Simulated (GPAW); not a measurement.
# GaS (R-3m): G0W0 on several meshes in GPAW

Wanted: mesh dependence and cost of G0W0 for GaS (R-3m).

Calculated with GPAW 26.7.0; LDA and many-body steps on it, plane waves.

## (1) Set-up

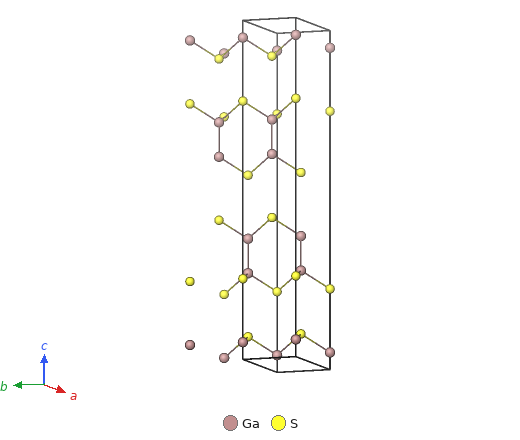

The starting structure, seen from a free direction (gallium pink, sulfur yellow). 1×2×1 cells are drawn. This picture shows the conventional cell, with its axes. Bonds to atoms that aren't drawn are left out. Some periodic images of atoms are drawn too.

Coordinates:

```xyz
4
Lattice="1.8018 1.0403 7.9893 -1.8018 1.0403 7.9893 0.0000 -2.0806 7.9893" Properties=species:S:1:pos:R:3 pbc="T T T"
Ga    0.0000    0.0000   22.7498
Ga    0.0000    0.0000    1.2181
S     0.0000    0.0000    5.7056
S     0.0000    0.0000   18.2623
```

The cell and positions are those that the Materials Project relaxed with its own functionals (PBE, PBE+U or r2SCAN), kept fixed.

## (2) Empty states on the mesh, 4×4×4 mesh, 312 bands

This step: GPAW 26.7.0; DFT, LDA, plane waves, PAW.

The sums over transitions need many empty states on a uniform mesh; this step solves for them.

run.py reads:

```python
import json
import numpy as np
from gpaw.mpi import world
from gpaw import GPAW

calc = GPAW('gs.gpw').fixed_density(kpts={'size': (4, 4, 4), 'gamma': True},
    parallel={'domain': 1, 'band': 1},
    txt='nscf.txt')
calc.diagonalize_full_hamiltonian(nbands=312)
calc.write('full.gpw', mode='all')
res = {}
kpts = calc.get_ibz_k_points()
res['kpts'] = kpts
res['eigenvalues'] = [calc.get_eigenvalues(kpt=k) for k in range(len(kpts))]
res['n_electrons'] = calc.get_number_of_electrons()

if world.rank == 0:
    with open('result.json', 'w') as f:
        json.dump(res, f, default=lambda x: x.tolist())
```

Run with:

```console
> mpirun -n 4 gpaw python run.py
```

Numbers of over 12 decimals in the logs are rounded to 6 here.

The program printed:

```text
Diagonalizing LCAO Hamiltonian
Converting LCAO to pw mode
convergence criteria:
- Maximum integral of absolute [eigenst]ate change: 4e-08 eV^2 / valence electron
maximum number of iterations: 100

SCF iterations
|iter     |     time |      energy | eigst |  dens |
|iter:   1|  |             | +0.68 |       |
|iter:   2|  |             | -0.89 |       |
|iter:   3|  |             | -1.92 |       |
[...]
|iter:  10|  |             | -6.64 |       |
|iter:  11|  |             | -7.25 |       |
|iter:  12|  |             | -7.83c|       |
SCF steps: 12
  __  _  _
 | _ |_)|_||  |
 |__||  | ||/\| - 26.7.0

Input parameters:
  mode=PW(ecut=450.000000),
  convergence={'density': 1e-06, 'bands': -3},
  gpts=array([42, 42, 42]),
  kpts=MonkhorstPack(size=(4, 4, 4), gamma=True),
  maxiter=100,
  nbands=17,
  occupations=Occupations(name='fermi-dirac', width=0.001, fixmagmom=False),
  parallel={'domain': 1, 'band': 1},
  xc=XC(name='LDA')
Matrix size: 1953x1953
# Writing to full.gpw (mode='all')
  [... matrices ...]

timing:  # [seconds]
  Total: 43.988  # ━━━━━━━━━━━━━━━━━━━━━━━━━━━━━━━━━━━━━━━━━━━━━━━━━━━━━━━━━━
```

Elapsed: 55 s, on 4 MPI ranks of Arm Neoverse V1, shared host; peak memory 2.2 GiB.

Numbers from this step:

```yaml
gap: 1.462 eV
k_of_the_valence_top: 0.5, 0.5, 0.5
k_of_the_conduction_bottom: 0.5, 0.5, 0.5
least_direct_gap: 1.462 eV
k_points_computed: 13
lowest_point_of_the_top_converged_band_above_the_valence_top: 120.7297 eV
```

On this mesh the gap is 1.462 eV.

## (3) 4×4×4

G0W0 replaces the xc potential by the self-energy, built once from these orbitals. Only a window of levels is corrected, while the sums run over the empty bands that the input names.

This step: G0W0 on LDA, plane waves, PAW.

run.py reads:

```python
import json
import numpy as np
from gpaw.mpi import world
from gpaw.response.g0w0 import G0W0

gw = G0W0('full.gpw',
    filename='gw',
    kpts=[0, 12],
    bands=(7, 11),
    ecut=39,
    nbands=49,
    integrate_gamma='WS',
    ppa=True)
gw.calculate()
res = {mode: {k: v for k, v in r.items() if k != 'sigma_eskwn'}
       for mode, r in gw.all_results.items()}

if world.rank == 0:
    with open('result.json', 'w') as f:
        json.dump(res, f, default=lambda x: x.tolist())
```

Run with:

```console
> mpirun -n 4 gpaw python run.py
```

The program printed:

```text
Using integrator: PointIntegrator
FrequencyGridDescriptor(from 0.000+0.000j to 0.000+27.211j eV, 2 points)
Nonperiodic BCs:  [False False False]
Using integrator: PointIntegrator
FrequencyGridDescriptor(from 0.000+0.000j to 0.000+27.211j eV, 2 points)
Nonperiodic BCs:  [False False False]
  ___  _ _ _
 |   || | | |
 | | || | | |
 |__ ||_____|
 |___|

BZ k-points: Symmetries present (total): 12

  [... matrices ...]
64 k-points: 4 x 4 x 4 Monkhorst-Pack grid + [1/8,1/8,1/8]
13 k-points in the irreducible part of the Brillouin zone
       k-points in crystal coordinates                weights
   0:     0.00000000    0.00000000    0.00000000          1/64
   1:     0.25000000    0.00000000   -0.25000000          6/64
   2:     0.25000000    0.00000000    0.00000000          6/64
   3:     0.25000000    0.25000000   -0.25000000          6/64
   4:     0.25000000    0.25000000    0.00000000          6/64
   5:     0.25000000    0.25000000    0.25000000          2/64
   6:     0.50000000    0.00000000    0.00000000          3/64
   7:     0.50000000    0.25000000   -0.25000000          6/64
   8:     0.50000000    0.25000000    0.00000000         12/64
   9:     0.50000000    0.25000000    0.25000000          6/64
          ...
  12:     0.50000000    0.50000000    0.50000000          1/64

Distributing spins, k-points and bands (1 x 2 x 4) over 4 processes
Number of blocks: 1

Quasi particle states:
k-points (IBZ indices): [0, 12]
Band range: (7, 11)
  [... matrices ...]
Computational parameters:
Plane wave cut-off: 39 eV
Number of bands: 49
Coulomb cutoff: None
Broadening: 0.1 eV

fxc modes: GW
Kernel: RPA
Using Godby-Needs plasmon-pole approximation:
  Fitting energy: i*E0, E0 = 1.000 Hartree
Summing all q:

Calculating screened Coulomb potential
No Coulomb truncation
FrequencyGridDescriptor(from 0.000+0.000j to 0.000+27.211j eV, 2 points)
Removing empty qpoint cache files...

Calculating chi0 body with:
    Ground state adapter containing:
    Number of spins: 1
    Number of kpoints: 64
    Number of irreducible kpoints: 13
    Number of completely occupied states: 9
    Number of partially occupied states: 9
    Occupied states memory: 10.174438 M / cpu

    Linear response parametrization:
    q_c: [0.0, 0.0, 0.0]
    Number of frequency points: 2
    Planewave cutoff: 39.0
    Number of bands: 49
    Number of planewaves: 45
    Broadening (eta): 1e-06
    comm.size: 4
    kncomm.size: 4
    blockcomm.size: 1

    Memory estimate of potentially large arrays:
        chi0_wGG: 0.061798 M / cpu
Integrating chi0 body.

Symmetries of q_c:
    Direct symmetries (Uq -> q): 12
    Indirect symmetries (TUq -> q): 0
In total 12 allowed symmetries.

  [... matrices ...]
13 groups of equivalent kpoints. 79.6875% reduction.

Integral kind: response function
Integrating chi0 head and wings.

Symmetries of q_c:
    Direct symmetries (Uq -> q): 12
    Indirect symmetries (TUq -> q): 0
In total 12 allowed symmetries.

  [... matrices ...]
13 groups of equivalent kpoints. 79.6875% reduction.

Integral kind: response function wings

Calculating chi0 body with:
    Ground state adapter containing:
    Number of spins: 1
    Number of kpoints: 64
    Number of irreducible kpoints: 13
    Number of completely occupied states: 9
    Number of partially occupied states: 9
    Occupied states memory: 10.174438 M / cpu

    Linear response parametrization:
[... the further q-points ...]

Results:
f:      Occupation numbers
eps:     KS-eigenvalues [eV]
vxc:     KS vxc [eV]
exx:     Exact exchange [eV]
sigma:   Self-energies [eV]
dsigma:  Self-energy derivatives
Z:       Renormalization factors
qp:      QP-energies [eV]

k-point 0 (0): (0.000, 0.000, 0.000)                GW
band       f     eps     vxc     exx   sigma  dsigma       Z      qp
                                                                   GW
   7   1.000   2.240 -16.191 -18.693   2.603  -0.276   0.784   2.320
   8   1.000   2.521 -13.489 -15.607   2.045  -0.267   0.790   2.464
   9   0.000   5.747 -15.243 -10.347  -2.959  -0.244   0.804   7.304
  10   0.000   6.622 -13.994  -8.893  -3.218  -0.232   0.811   8.150

k-point 1 (12): (0.500, 0.500, 0.500)                GW
band       f     eps     vxc     exx   sigma  dsigma       Z      qp
                                                                   GW
   7   1.000   2.297 -16.269 -18.743   2.590  -0.276   0.784   2.388
   8   1.000   3.738 -15.431 -17.160   1.934  -0.266   0.790   3.900
   9   0.000   5.200 -14.894 -10.201  -2.860  -0.235   0.809   6.683
  10   0.000   6.498 -13.784  -8.683  -3.235  -0.232   0.812   8.013
```

Wall time 82 s (4 MPI ranks); peak memory 2.1 GiB.

Numbers from this step:

| Quantity | Value |
| --- | --- |
| G0W0 gap on the points computed | 2.783 eV |
| least direct G0W0 gap on the computed points | 2.783 eV |
| Z at the valence top | 0.7901 |
| Z at the conduction bottom | 0.8094 |
| starting gap on the mesh | 1.462 eV |
| k of the valence top | 0.5, 0.5, 0.5 |
| k of the conduction bottom | 0.5, 0.5, 0.5 |

The gap on the mesh goes from 1.46 eV to 2.78 eV, a correction of +1.32 eV.

## (4) Empty states on the mesh, 6×6×6 mesh, 59 bands

This step: DFT, LDA, plane waves, PAW.

run.py reads:

```python
import json
import numpy as np
from gpaw.mpi import world
from gpaw import GPAW

calc = GPAW('gs.gpw').fixed_density(kpts={'size': (6, 6, 6), 'gamma': True},
    nbands=68,
    convergence={'bands': 59},
    txt='nscf.txt')
calc.write('full.gpw', mode='all')
res = {}
kpts = calc.get_ibz_k_points()
res['kpts'] = kpts
res['eigenvalues'] = [calc.get_eigenvalues(kpt=k) for k in range(len(kpts))]
res['n_electrons'] = calc.get_number_of_electrons()

if world.rank == 0:
    with open('result.json', 'w') as f:
        json.dump(res, f, default=lambda x: x.tolist())
```

Run with:

```console
> mpirun -n 4 gpaw python run.py
```

The program printed:

```text
Diagonalizing LCAO Hamiltonian
Converting LCAO to pw mode
convergence criteria:
- Maximum integral of absolute [eigenst]ate change: 4e-08 eV^2 / valence electron
maximum number of iterations: 100

SCF iterations
|iter     |     time |      energy | eigst |  dens |
|iter:   1|  |             | +3.82 |       |
|iter:   2|  |             | +2.50 |       |
|iter:   3|  |             | +1.23 |       |
[...]
|iter:  10|  |             | -6.35 |       |
|iter:  11|  |             | -7.03 |       |
|iter:  12|  |             | -7.55c|       |
SCF steps: 12
  __  _  _
 | _ |_)|_||  |
 |__||  | ||/\| - 26.7.0

Input parameters:
  mode=PW(ecut=450.000000),
  convergence={'bands': 59},
  gpts=array([42, 42, 42]),
  kpts=MonkhorstPack(size=(6, 6, 6), gamma=True),
  maxiter=100,
  nbands=68,
  occupations=Occupations(name='fermi-dirac', width=0.001, fixmagmom=False),
  parallel={},
  xc=XC(name='LDA')
# Writing to full.gpw (mode='all')
  [... matrices ...]

timing:  # [seconds]
  Total: 0.044  # ━━━━━━━━━━━━━━━━━━━━━━━━━━━━━━━━━━━━━━━━━━━━━━━━━━━━━━━━━━━
```

The job ended after 81 s (4 MPI ranks; peak memory 1.2 GiB).

Numbers from this step:

- gap: 1.462 eV
- k of the valence top: 0.5, 0.5, 0.5
- k of the conduction bottom: 0.5, 0.5, 0.5
- least direct gap: 1.462 eV
- k points computed: 32
- lowest point of the top converged band, above the valence top: 30.62 eV

On this mesh the gap is 1.462 eV.

## (5) 6×6×6

This step: G0W0 on LDA, plane waves, PAW.

run.py reads:

```python
import json
import numpy as np
from gpaw.mpi import world
from gpaw.response.g0w0 import G0W0

gw = G0W0('full.gpw',
    filename='gw',
    kpts=[0, 31],
    bands=(7, 11),
    ecut=39,
    nbands=49,
    integrate_gamma='WS',
    ppa=True)
gw.calculate()
res = {mode: {k: v for k, v in r.items() if k != 'sigma_eskwn'}
       for mode, r in gw.all_results.items()}

if world.rank == 0:
    with open('result.json', 'w') as f:
        json.dump(res, f, default=lambda x: x.tolist())
```

Run with:

```console
> mpirun -n 4 gpaw python run.py
```

The program printed:

```text
Using integrator: PointIntegrator
FrequencyGridDescriptor(from 0.000+0.000j to 0.000+27.211j eV, 2 points)
Nonperiodic BCs:  [False False False]
Using integrator: PointIntegrator
FrequencyGridDescriptor(from 0.000+0.000j to 0.000+27.211j eV, 2 points)
Nonperiodic BCs:  [False False False]
  ___  _ _ _
 |   || | | |
 | | || | | |
 |__ ||_____|
 |___|

BZ k-points: Symmetries present (total): 12

  [... matrices ...]
216 k-points: 6 x 6 x 6 Monkhorst-Pack grid + [1/12,1/12,1/12]
32 k-points in the irreducible part of the Brillouin zone
       k-points in crystal coordinates                weights
   0:     0.00000000    0.00000000    0.00000000          1/216
   1:     0.16666667    0.00000000   -0.16666667          6/216
   2:     0.16666667    0.00000000    0.00000000          6/216
[...]
9:     0.33333333    0.00000000    0.00000000          6/216
          ...
  31:     0.50000000    0.50000000    0.50000000          1/216

Distributing spins, k-points and bands (1 x 2 x 4) over 4 processes
Number of blocks: 1

Quasi particle states:
k-points (IBZ indices): [0, 31]
Band range: (7, 11)
  [... matrices ...]
Computational parameters:
Plane wave cut-off: 39 eV
Number of bands: 49
Coulomb cutoff: None
Broadening: 0.1 eV

fxc modes: GW
Kernel: RPA
Using Godby-Needs plasmon-pole approximation:
  Fitting energy: i*E0, E0 = 1.000 Hartree
Summing all q:

Calculating screened Coulomb potential
No Coulomb truncation
FrequencyGridDescriptor(from 0.000+0.000j to 0.000+27.211j eV, 2 points)
Removing empty qpoint cache files...

Calculating chi0 body with:
    Ground state adapter containing:
    Number of spins: 1
    Number of kpoints: 216
    Number of irreducible kpoints: 32
    Number of completely occupied states: 9
[...]
q_c: [1.3877787807814457e-17, 1.3877787807814457e-17, 1.3877787807814457e-17]
    Number of frequency points: 2
    Planewave cutoff: 39.0
    Number of bands: 49
    Number of planewaves: 45
    Broadening (eta): 1e-06
    comm.size: 4
    kncomm.size: 4
    blockcomm.size: 1

    Memory estimate of potentially large arrays:
        chi0_wGG: 0.061798 M / cpu
Integrating chi0 body.

Symmetries of q_c:
    Direct symmetries (Uq -> q): 12
    Indirect symmetries (TUq -> q): 0
In total 12 allowed symmetries.

  [... matrices ...]
32 groups of equivalent kpoints. 85.185185% reduction.

Integral kind: response function
Integrating chi0 head and wings.

Symmetries of q_c:
    Direct symmetries (Uq -> q): 12
    Indirect symmetries (TUq -> q): 0
In total 12 allowed symmetries.

  [... matrices ...]
32 groups of equivalent kpoints. 85.185185% reduction.

Integral kind: response function wings

Calculating chi0 body with:
    Ground state adapter containing:
    Number of spins: 1
    Number of kpoints: 216
    Number of irreducible kpoints: 32
    Number of completely occupied states: 9
    Number of partially occupied states: 9
[... the further q-points ...]

Results:
f:      Occupation numbers
eps:     KS-eigenvalues [eV]
vxc:     KS vxc [eV]
exx:     Exact exchange [eV]
sigma:   Self-energies [eV]
dsigma:  Self-energy derivatives
Z:       Renormalization factors
qp:      QP-energies [eV]

k-point 0 (0): (0.000, 0.000, 0.000)                GW
band       f     eps     vxc     exx   sigma  dsigma       Z      qp
                                                                   GW
   7   1.000   2.240 -16.191 -18.549   2.499  -0.275   0.784   2.351
   8   1.000   2.521 -13.489 -15.629   2.058  -0.267   0.789   2.457
   9   0.000   5.747 -15.243 -10.494  -2.841  -0.242   0.805   7.284
[...]
k-point 1 (31): (0.500, 0.500, 0.500)                GW
band       f     eps     vxc     exx   sigma  dsigma       Z      qp
                                                                   GW
[...]
9   0.000   5.200 -14.894 -10.335  -2.756  -0.234   0.811   6.662
  10   0.000   6.498 -13.784  -8.812  -3.134  -0.230   0.813   7.991
```

The job ended after 11 min (4 MPI ranks; peak memory 3.6 GiB; 43 min of CPU time).

Numbers from this step:

```
G0W0 gap on the points computed              : 2.768 eV
least direct G0W0 gap on the computed points : 2.768 eV
Z at the valence top                         : 0.7900
Z at the conduction bottom                   : 0.8106
starting gap on the mesh                     : 1.462 eV
k of the valence top                         : 0.5, 0.5, 0.5
k of the conduction bottom                   : 0.5, 0.5, 0.5
```

Against G0W0 in GPAW (4×4×4 mesh, 49 bands, screening to 39 eV, Godby-Needs plasmon pole), the gap moves by −0.015 eV.

## (6) The runs together

Times are wall times on 4 MPI ranks of Arm Neoverse V1, shared host, good to a factor of about two.

```csv
run,mesh,bands,screening cutoff (eV),DFT gap (eV),gap on the mesh (eV),direct (eV),time
4×4×4,4×4×4,49,39,1.462,2.783,2.783,82 s
6×6×6,6×6×6,49,39,1.462,2.768,2.768,11 min
```

## (7) Summary of results

```yaml
4x4x4: 2.783 eV
6x6x6: 2.768 eV
known_limits: not at the basis limit; no spin-orbit coupling
```

**Reading.** 6×6×6: −0.015 eV against 4×4×4. Bands and cutoff are finite, so the gap is not at the basis limit. The miss can reach some tenths of an eV and take either sign; the mesh is an error of its own. These stock PAW sets were not made for GW; the filled d or f shell of Ga lies in the frozen core, which bears on start and correction. In the G0W0 runs levels were corrected at 2 k points alone, so a gap called «on the mesh» is the least over those, and an edge elsewhere would be missed. Mesh or cutoff lie under what a gap needs, so these runs test behaviour and cost; their gaps are not to be quoted. The many-body steps are scalar-relativistic: spin-orbit coupling is not in them.

[Paths, hosts, dates, memory and timing lines, banners, echoed tables and standing remarks are left out of the program output.]

[Logs are printed without paths, hosts, clocks, repeated set-up lines and the standing remarks that a program may print on its own settings, such as how far it seeks lower states.]

[Runs of the session that timed out or met a known fault of the program may be left out.]

[Hosts, paths, dates, database ids (printed as entryN), source tags and the programs' standing remarks are cut or masked in the printed files.]
